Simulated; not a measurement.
## Run report: LiVO$_{2}$, single-point calculation

LiVO$_{2}$ (4 atoms in the cell), computed with DFT PBE, scalar-relativistic, plane waves, PAW.

The structure derives from an entry of the Crystallography Open Database. It belongs to a series of runs on one base structure; here: flat spin spiral, q = 0 GAMMA.

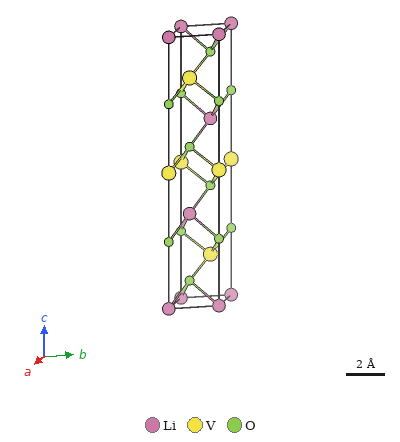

The structure as given in the input (ball-and-stick view of the cell 3 times as large as that of the calculation, set on its symmetry axes, seen slightly off an axis). An atom can appear more than once, as a periodic image. Near neighbours in the periodic cell (some may lie outside the picture): Li has 6 O at 2.08 Å; V has 6 O at 2.02 Å; O has 3 Li at 2.08 Å and 3 V at 2.02 Å.

## Input file
```yaml
crystal:
  lattice:
    - [1.4096365855, 0.8138540621, 4.9876582131]
    - [-1.4096365855, 0.8138540621, 4.9876582131]
    - [0.0, -1.6277081242, 4.9876582131]
  atoms:
    - { symbol: Li, position: [0.0, 0.0, 0.0] }
    - { symbol: V, position: [0.5, 0.5, 0.5], spin: 0.85, spin_axis: [1.0, 0.0, 0.0] }
    - { symbol: O, position: [0.2462765204, 0.2462765204, 0.2462765204] }
    - { symbol: O, position: [0.7537234796, 0.7537234796, 0.7537234796] }
basis:
  ecutwfc: 420
  ecutrho_ratio: 4
kpoints:
  mp_grid: { grid: [14, 14, 14] }
hamiltonian:
  xc: pbe
scf:
  occupations: { method: gaussian, width: 0.05 }
output:
  forces: true
  stress: false
  eigenvalues: true
  populations: true
magnetization:
  noncollinear: true
  spin_orbit: false
  spin_spiral: { q: [0, 0, 0] }
```

Run on 4 threads of Arm Neoverse V2, 24 GiB of memory available, shared host.

Launch command:
```bash
dft run input.yaml --threads 4 --pin off --max-ram 9216MiB --backend cpu --events-out ev --progress --plain --runs-dir out
```

## What the program printed
```
basis.fft_grid_basis auto: the FFT boxes are laid along the combinations [[1, 0, -1], [0, 1, -1], [0, 0, 1]] of the cell's own vectors, 2.819, 2.819 and 5.247 Å long. The dense box has 24×24×40 points. Along the cell's own vectors, as sized, it would have 40×40×40, 2.78 times as many. basis.fft_grid_basis: typed keeps the cell's own vectors: state it where this run's energies or levels are differenced outside the engine with another run's, or held beside a run that keeps those vectors.
Engine: dft, aarch64-unknown-linux-gnu
Pseudopotentials: kind: paw
Pseudopotential: Li, paw, valence charge 3, recommended cutoff 420 eV (normal), Li.paw
Pseudopotential: V, paw, valence charge 13, recommended cutoff 420 eV (normal), V.paw
Pseudopotential: O, paw, valence charge 6, recommended cutoff 420 eV (normal), O.paw
Functional definition: PBE
  parameter kappa = 0.804
  parameter beta = 0.06672455060314922
  exchange = pbe_x(kappa = kappa, mu = beta*pi^2/3)
  correlation = pbe_c(beta = beta)
Crystal: 4 atoms, lattice volume = 34.332 Å³
Basis set: ecut = 420 eV, 677 PW (Γ), FFT grids on a1−a3, a2−a3, a3, exchange–correlation on 48×48×80 points (8 copies of the dense FFT grid, shifted against one another)
Bands: 36, of which v1, the nominal top of the filled ones, is band 28 counted from 1 (27 counted from 0)
Symmetry: 12 space group operations
k-points: 288 of 2744
Spin spiral: q = (0, 0, 0) of the reciprocal vectors; moments are told in the frame that turns with it, a site's in that at the site
Non-local potential: Li, projectors of the file, l = 0: 3, l = 1: 2, l = 2: 1
Non-local potential: V, projectors of the file, l = 0: 3, l = 1: 2, l = 2: 3, l = 3: 1
Non-local potential: O, projectors of the file, l = 0: 2, l = 1: 2, l = 2: 1
PAW form: soft (Blöchl's): semilocal exchange-correlation on the pseudo side does not see the compensation charge
PAW one-centre angular grid: Li, 110 points (default); XC on 64 Gauss nodes
PAW one-centre angular grid: V, 590 points (default); XC on 64 Gauss nodes
PAW one-centre angular grid: O, 110 points (default); XC on 64 Gauss nodes
Initial density: superposition of atomic densities (chi_scale 0.1, normalization cell, long waves kept (reshape's long-wave potential 0.11 eV rms))
Starting moments: Σ|m| = 0.85 μB on 1 of 4 sites
Initial wavefunctions: pseudopotential atomic-orbital guess
Functional: x = pbe(κ = 0.804, μ = 0.2195149727645171), c = pbe(β = 0.06672455060314922)
SCF iter   1: F=—  HF=-4256.808385 eV  |F-HF|=—  |Δ(HF+E_count)|=         —  Δρ=1.41e-1  dr2=8.49e0  dr2_m=5.27e-2  ethr=3.10e-3  |M|=5.97e-1 ∫|m|=6.43e-1 μB  |m|>n=0.0e0 m-floor=0.0e0 τ_xc=3.0e-16 mc-row=0.0e0  β_m=0.30  ⟨swp⟩=5.8  Hψ=36068  notcnv=0
preconditioner: auto → Kerker (q_TF=auto, 2.637 Å⁻¹)  [metal: Δε(μ)=0.003 eV  Ē_g=8.551 eV  σ=0.050 eV  W_gap=0.04  n_scr=10 (ndim 8)  ℏωp=26.9 eV  f_vac=0.000  D(μ)=2.82/eV (n_scr^D=30)]
spin=Noncollinear: Kerker preconditioning applied to the charge; magnetization (m_x, m_y, m_z) channels mix plain (no charge-response kernel on spin).
SCF iter   2: F=—  HF=-4255.898978 eV  |F-HF|=—  |Δ(HF+E_count)|=   9.09e-1  Δρ=3.68e-2  dr2=6.05e-1  dr2_m=2.85e-2  ethr=3.10e-3  |M|=6.70e-1 ∫|m|=6.79e-1 μB  |m|>n=0.0e0 m-floor=0.0e0 τ_xc=6.6e-10 mc-row=0.0e0  β_m=0.30  ⟨swp⟩=2.4  Hψ=21512  notcnv=0  defer=682
SCF iter   3: F=—  HF=-4255.889880 eV  |F-HF|=—  |Δ(HF+E_count)|=   9.10e-3  Δρ=2.67e-2  dr2=3.73e-1  dr2_m=1.47e-2  ethr=2.16e-3  |M|=6.82e-1 ∫|m|=6.88e-1 μB  |m|>n=0.0e0 m-floor=0.0e0 τ_xc=1.2e-9 mc-row=0.0e0  β_m=1.00  ⟨swp⟩=2.0  Hψ=13955  notcnv=0  defer=866
SCF iter   4: F=—  HF=-4255.888092 eV  |F-HF|=—  |Δ(HF+E_count)|=   1.79e-3  Δρ=1.18e-2  dr2=5.10e-2  dr2_m=4.71e-4  ethr=1.33e-3  |M|=7.16e-1 ∫|m|=7.21e-1 μB  |m|>n=0.0e0 m-floor=0.0e0 τ_xc=7.6e-10 mc-row=0.0e0  β_m=1.00  ⟨swp⟩=2.0  Hψ=15905  notcnv=0  defer=866
SCF iter   5: F=—  HF=-4255.886014 eV  |F-HF|=—  |Δ(HF+E_count)|=   2.08e-3  Δρ=5.84e-3  dr2=1.14e-2  dr2_m=6.64e-4  ethr=1.82e-4  |M|=7.50e-1 ∫|m|=7.55e-1 μB  |m|>n=0.0e0 m-floor=0.0e0 τ_xc=9.5e-10 mc-row=0.0e0  β_m=1.00  ⟨swp⟩=2.6  Hψ=18685  notcnv=0  defer=863
SCF iter   6: F=—  HF=-4255.884585 eV  |F-HF|=—  |Δ(HF+E_count)|=   1.43e-3  Δρ=3.84e-3  dr2=3.55e-3  dr2_m=6.28e-4  ethr=4.06e-5  |M|=7.80e-1 ∫|m|=7.86e-1 μB  |m|>n=0.0e0 m-floor=0.0e0 τ_xc=8.7e-10 mc-row=0.0e0  β_m=1.00  ⟨swp⟩=2.1  Hψ=14088  notcnv=0  defer=863
SCF iter   7: F=—  HF=-4255.886728 eV  |F-HF|=—  |Δ(HF+E_count)|=   2.14e-3  Δρ=3.44e-3  dr2=4.54e-3  dr2_m=4.90e-4  ethr=1.27e-5  |M|=8.06e-1 ∫|m|=8.12e-1 μB  |m|>n=0.0e0 m-floor=0.0e0 τ_xc=1.2e-9 mc-row=0.0e0  β_m=1.00  ⟨swp⟩=2.0  Hψ=19010  notcnv=0  defer=863
SCF iter   8: F=—  HF=-4255.886746 eV  |F-HF|=—  |Δ(HF+E_count)|=   1.74e-5  Δρ=2.21e-3  dr2=7.74e-4  dr2_m=3.86e-4  ethr=1.27e-5  |M|=8.30e-1 ∫|m|=8.35e-1 μB  |m|>n=0.0e0 m-floor=0.0e0 τ_xc=1.7e-9 mc-row=0.0e0  β_m=1.00  ⟨swp⟩=2.0  Hψ=11604  notcnv=0  defer=863
SCF iter   9: F=—  HF=-4255.887153 eV  |F-HF|=—  |Δ(HF+E_count)|=   4.07e-4  Δρ=1.94e-3  dr2=3.22e-4  dr2_m=2.96e-4  ethr=2.76e-6  |M|=8.51e-1 ∫|m|=8.56e-1 μB  |m|>n=0.0e0 m-floor=0.0e0 τ_xc=1.9e-9 mc-row=0.0e0  β_m=1.00  ⟨swp⟩=2.0  Hψ=18731  notcnv=0  defer=863
SCF iter  10: F=—  HF=-4255.887811 eV  |F-HF|=—  |Δ(HF+E_count)|=   6.58e-4  Δρ=1.93e-3  dr2=2.23e-5  dr2_m=2.93e-4  ethr=1.15e-6  |M|=8.71e-1 ∫|m|=8.76e-1 μB  |m|>n=0.0e0 m-floor=0.0e0 τ_xc=2.2e-9 mc-row=0.0e0  β_m=1.00  ⟨swp⟩=2.0  Hψ=16182  notcnv=0  defer=863
SCF iter  11: F=—  HF=-4255.888342 eV  |F-HF|=—  |Δ(HF+E_count)|=   5.32e-4  Δρ=1.66e-3  dr2=1.45e-5  dr2_m=2.17e-4  ethr=7.95e-8  |M|=8.88e-1 ∫|m|=8.94e-1 μB  |m|>n=0.0e0 m-floor=0.0e0 τ_xc=2.6e-9 mc-row=0.0e0  β_m=1.00  ⟨swp⟩=2.0  Hψ=18536  notcnv=0  defer=858
SCF iter  12: F=—  HF=-4255.888803 eV  |F-HF|=—  |Δ(HF+E_count)|=   4.61e-4  Δρ=1.38e-3  dr2=2.82e-6  dr2_m=1.50e-4  ethr=5.19e-8  |M|=9.02e-1 ∫|m|=9.08e-1 μB  |m|>n=0.0e0 m-floor=0.0e0 τ_xc=2.0e-9 mc-row=0.0e0  β_m=1.00  ⟨swp⟩=2.1  Hψ=18150  notcnv=0  defer=856
SCF iter  13: F=—  HF=-4255.889209 eV  |F-HF|=—  |Δ(HF+E_count)|=   4.06e-4  Δρ=1.30e-3  dr2=3.44e-6  dr2_m=1.33e-4  ethr=1.01e-8  |M|=9.16e-1 ∫|m|=9.22e-1 μB  |m|>n=0.0e0 m-floor=0.0e0 τ_xc=1.4e-9 mc-row=0.0e0  β_m=0.30  ⟨swp⟩=2.4  Hψ=18489  notcnv=0  defer=856
Mixer restart at iter 13: flushing history
spin-set hold released at iteration 13 (site moments contracting): the magnetisation degrees of freedom join the quasi-Newton model from the next iteration; the mixer history was flushed
SCF iter  14: F=—  HF=-4255.889633 eV  |F-HF|=—  |Δ(HF+E_count)|=   4.24e-4  Δρ=1.73e-3  dr2=6.38e-6  dr2_m=2.35e-4  ethr=1.01e-8  |M|=9.24e-1 ∫|m|=9.30e-1 μB  |m|>n=0.0e0 m-floor=0.0e0 τ_xc=1.1e-9 mc-row=0.0e0  β_m=0.36  ⟨swp⟩=2.2  Hψ=17875  notcnv=0  defer=856
SCF iter  15: F=—  HF=-4255.890397 eV  |F-HF|=—  |Δ(HF+E_count)|=   7.64e-4  Δρ=2.19e-3  dr2=4.91e-6  dr2_m=3.78e-4  ethr=1.01e-8  |M|=9.54e-1 ∫|m|=9.60e-1 μB  |m|>n=0.0e0 m-floor=0.0e0 τ_xc=3.0e-9 mc-row=0.0e0  β_m=0.24  ⟨swp⟩=3.0  Hψ=20385  notcnv=0  defer=854
SCF iter  16: F=—  HF=-4255.890822 eV  |F-HF|=—  |Δ(HF+E_count)|=   4.26e-4  Δρ=1.47e-3  dr2=1.06e-5  dr2_m=1.71e-4  ethr=1.01e-8  |M|=9.86e-1 ∫|m|=9.92e-1 μB  |m|>n=0.0e0 m-floor=0.0e0 τ_xc=4.7e-9 mc-row=0.0e0  β_m=0.43  ⟨swp⟩=2.9  Hψ=21087  notcnv=0  defer=854
SCF iter  17: F=—  HF=-4255.891386 eV  |F-HF|=—  |Δ(HF+E_count)|=   5.63e-4  Δρ=3.92e-4  dr2=2.67e-5  dr2_m=1.21e-5  ethr=1.01e-8  |M|=1.06e0 ∫|m|=1.06e0 μB  |m|>n=0.0e0 m-floor=0.0e0 τ_xc=9.1e-9 mc-row=0.0e0  β_m=0.61  ⟨swp⟩=3.6  Hψ=24303  notcnv=0  defer=854
SCF iter  18: F=—  HF=-4255.891390 eV  |F-HF|=—  |Δ(HF+E_count)|=   4.18e-6  Δρ=3.44e-4  dr2=5.02e-6  dr2_m=9.32e-6  ethr=1.01e-8  |M|=1.06e0 ∫|m|=1.07e0 μB  |m|>n=0.0e0 m-floor=0.0e0 τ_xc=7.2e-9 mc-row=0.0e0  β_m=0.81  ⟨swp⟩=2.4  Hψ=17785  notcnv=0  defer=854
SCF iter  19: F=—  HF=-4255.891382 eV  |F-HF|=—  |Δ(HF+E_count)|=   7.73e-6  Δρ=4.92e-4  dr2=4.10e-7  dr2_m=1.90e-5  ethr=1.01e-8  |M|=1.05e0 ∫|m|=1.06e0 μB  |m|>n=0.0e0 m-floor=0.0e0 τ_xc=4.4e-9 mc-row=0.0e0  β_m=0.81  ⟨swp⟩=2.9  Hψ=19428  notcnv=0  defer=854
SCF iter  20: F=—  HF=-4255.891404 eV  |F-HF|=—  |Δ(HF+E_count)|=   2.20e-5  Δρ=1.42e-4  dr2=1.40e-7  dr2_m=1.58e-6  ethr=1.47e-9  |M|=1.07e0 ∫|m|=1.07e0 μB  |m|>n=0.0e0 m-floor=0.0e0 τ_xc=2.9e-9 mc-row=0.0e0  β_m=0.90  ⟨swp⟩=3.1  Hψ=21682  notcnv=0  defer=854
SCF iter  21: F=—  HF=-4255.891406 eV  |F-HF|=—  |Δ(HF+E_count)|=   2.28e-6  Δρ=1.04e-5  dr2=2.25e-8  dr2_m=8.51e-9  ethr=3.57e-10  |M|=1.06e0 ∫|m|=1.07e0 μB  |m|>n=0.0e0 m-floor=0.0e0 τ_xc=3.0e-9 mc-row=0.0e0  β_m=0.95  ⟨swp⟩=10.0  Hψ=43927  notcnv=0
SCF iter  22: F=—  HF=-4255.891406 eV  |F-HF|=—  |Δ(HF+E_count)|=  4.53e-10  Δρ=8.06e-6  dr2=8.42e-9  dr2_m=5.11e-9  ethr=8.03e-11  |M|=1.06e0 ∫|m|=1.07e0 μB  |m|>n=0.0e0 m-floor=0.0e0 τ_xc=2.2e-9 mc-row=0.0e0  β_m=0.94  ⟨swp⟩=3.2  Hψ=27731  notcnv=0
SCF iter  23: F=-4255.891406 eV  HF=-4255.891406 eV  |F-HF|=9.25e-10  |Δ(HF+E_count)|=   4.56e-9  Δρ=1.57e-6  dr2=1.33e-9  dr2_m=1.94e-10  ethr=3.01e-11  |M|=1.06e0 ∫|m|=1.07e0 μB  |m|>n=0.0e0 m-floor=0.0e0 τ_xc=1.3e-9 mc-row=0.0e0  ⟨swp⟩=3.1  Hψ=27449  notcnv=0
SCF 1 converged in 23 iterations: F = -4255.891406 eV  dr2 = 1.33e-9
  greatest PAW one-centre occupation: 1.000 electrons in one spin orbital (limit 2), on the Li atom at site 0 (counted from 0), in its partial waves of l = 0
```

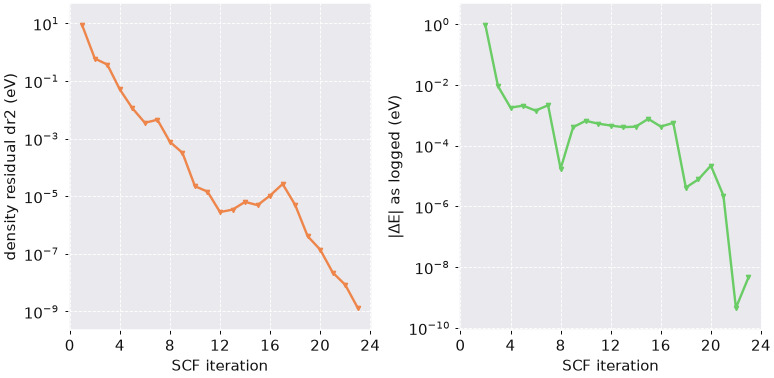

Convergence of the self-consistent field: density residual dr2 and size of the energy change against the SCF iteration. The residual falls unevenly and jumps up by a factor of two or more 2 times on the way down.

```
SCF converged after 23 iterations
Magnetization: |M| = 1.0627 μB,  M = (+1.0627, -0.0000, +0.0000) μB
Absolute magnetization: 1.0702 μB (∫|m|, with the PAW one-centre terms)
  site 0: m = (+0.0001, -0.0000, +0.0000) μB, |m| = 0.0001 μB  (R = 0.86 Å)
  site 1: m = (+0.7726, -0.0000, +0.0000) μB, |m| = 0.7726 μB  (R = 0.83 Å)
  site 2: m = (+0.0305, -0.0000, +0.0000) μB, |m| = 0.0305 μB  (R = 0.83 Å)
  site 3: m = (+0.0305, -0.0000, +0.0000) μB, |m| = 0.0305 μB  (R = 0.83 Å)
Free energy (F): -4255.891406 eV
Harris-Foulkes:  -4255.891406 eV  (|F-HF|=9.25e-10)
Internal energy: -4255.889204 eV  (E = F + TS)
E sigma→0 (E₀):  -4255.890305 eV
Entropy (-TS):   -0.002202 eV (-0.551 meV/atom)
Fermi energy:    12.059555 eV
--- Per-component energies (eV) ---
  E_band       = -265.643576
  E_kinetic    = 711.454981
  E_local      = -2001.847304  (includes V_loc(G=0)·N_el)
  E_nonlocal   = 16.503199
  E_hartree    = 829.332567
  E_xc         = -290.310798
  E_vxc        = -369.669162  (∫ρ·V_xc dr)
  E_paw        = -1449.481445  (= ΣΔE_a)
  E_vpaw       = -280.756952  (= ΣTr[D̂ρ^β])
  E_aug_tail   = 0.005184  (compensation charges beyond the density's cutoff)
  E_ewald      = -2071.545588
  E_smearing   = -0.002202  (= −TS)
  E_closure    = 0.000000  (closes the sum)
  Σ components = -4255.891406   (vs F -4255.891406, Δ=0.00e0)
--- Forces (eV/Å), atoms counted from 1 ---
  atom   1  Li    -0.00000000    -0.00000000     0.00000000
  atom   2  V      0.00000000    -0.00000000     0.00000000
  atom   3  O      0.00000000     0.00000000     0.01166009
  atom   4  O      0.00000000    -0.00000000    -0.01166009
  max |Σ_I F_I| component: 4.85e-27 eV/Å
--- Band table (eV; the first three rows and the last of 288) ---
  k-point 0: bands = ["-53.7211", "-52.7629", "-33.6557", "-33.6552", "-27.5373", "-27.3792", "-27.3792", "-26.6582", "-26.4021", "-26.4021", "-8.6400", "-8.5640", "-7.4137", "-7.3483", "4.0344", "4.2477", "6.6091", "6.6091", "6.8106", "6.8106", "8.2707", "8.3263", "8.8905", "8.8905", "8.9399", "8.9399", "11.3015", "11.3015", "11.7375", "12.4518", "12.4518", "12.5523", "14.4204", "14.4204", "14.8185", "14.8185"]
  k-point 1: bands = ["-53.7176", "-52.7593", "-33.6539", "-33.6534", "-27.5318", "-27.4045", "-27.3845", "-26.6523", "-26.4284", "-26.4076", "-8.5792", "-8.5033", "-7.4117", "-7.3467", "4.1221", "4.3331", "6.4213", "6.6147", "6.6343", "6.8286", "8.3567", "8.4164", "8.5641", "8.6459", "8.7681", "8.8440", "11.3185", "11.4205", "11.7784", "12.4214", "12.5538", "12.6067", "14.3090", "14.4217", "14.7106", "14.8220"]
  k-point 2: bands = ["-53.7077", "-52.7492", "-33.6489", "-33.6484", "-27.5164", "-27.4745", "-27.3994", "-26.6356", "-26.5016", "-26.4229", "-8.4074", "-8.3316", "-7.4052", "-7.3413", "4.3689", "4.5730", "6.0441", "6.2286", "6.6918", "6.8677", "7.7650", "7.8940", "8.4172", "8.4807", "8.4951", "8.6166", "11.2581", "11.6942", "11.9415", "12.2790", "12.8011", "12.8068", "14.1501", "14.4340", "14.5622", "14.8411"]
  k-point 287: bands = ["-53.7211", "-52.7629", "-33.6562", "-33.6556", "-27.5367", "-27.3792", "-27.3792", "-26.6577", "-26.4021", "-26.4021", "-8.4794", "-8.4027", "-7.6291", "-7.5632", "5.0074", "5.2711", "6.6482", "6.6482", "6.7376", "6.7871", "6.8529", "6.8529", "8.8185", "8.8185", "8.8684", "8.8684", "11.3185", "11.3185", "11.9865", "12.4683", "12.4683", "12.7713", "14.4172", "14.4172", "14.8110", "14.8110"]
--- Löwdin populations: 4 sites ---
  site symbol       q [e]
     0     Li      2.2607
     1      V     11.9167
     2      O      6.8384
     3      O      6.8384
  spilling = 0.005205 (of n_electrons = 28.000000)
```

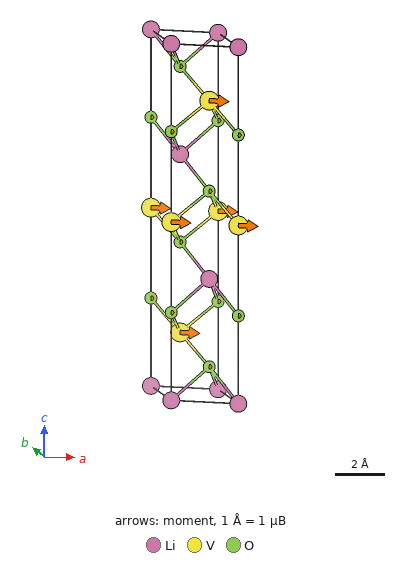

Magnetic moments of the sites as orange arrows (ball-and-stick view of the cell 3 times as large as that of the calculation, set on its symmetry axes, seen slightly off an axis); small moments hardly show. Site moments: V2 (0.86 μB); O3, O4 (0.15 μB). They are counted near the atoms and needn't add up to the moment of the cell. Atoms are counted from 1 in the order of the input.

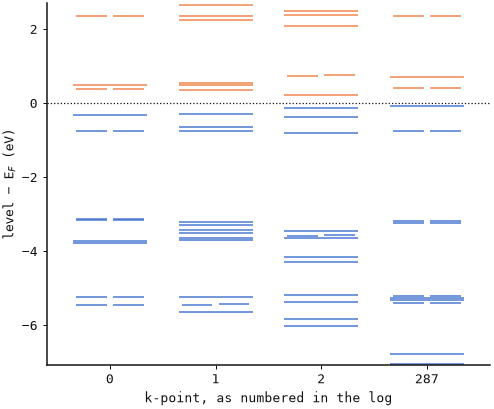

Kohn–Sham levels near the Fermi level (dotted) at the few k-points that the log prints; levels within 0.02 eV of each other stand side by side. The system is metallic on the full mesh.

## Key numbers

```csv
quantity,value
outcome,converged
space group (tolerance 0.01 Å),R-3m (166)
electrons treated,28
free energy,−4255.8914 eV
Fermi energy,12.060 eV
gap on the k-point mesh,none (metallic)
net moment of the cell,1.06 μB
integrated absolute moment,1.07 μB
largest force (length of the vector),0.012 eV/Å
wall time,82 s (CPU time 5.4 min)
peak memory,0.89 GiB
```
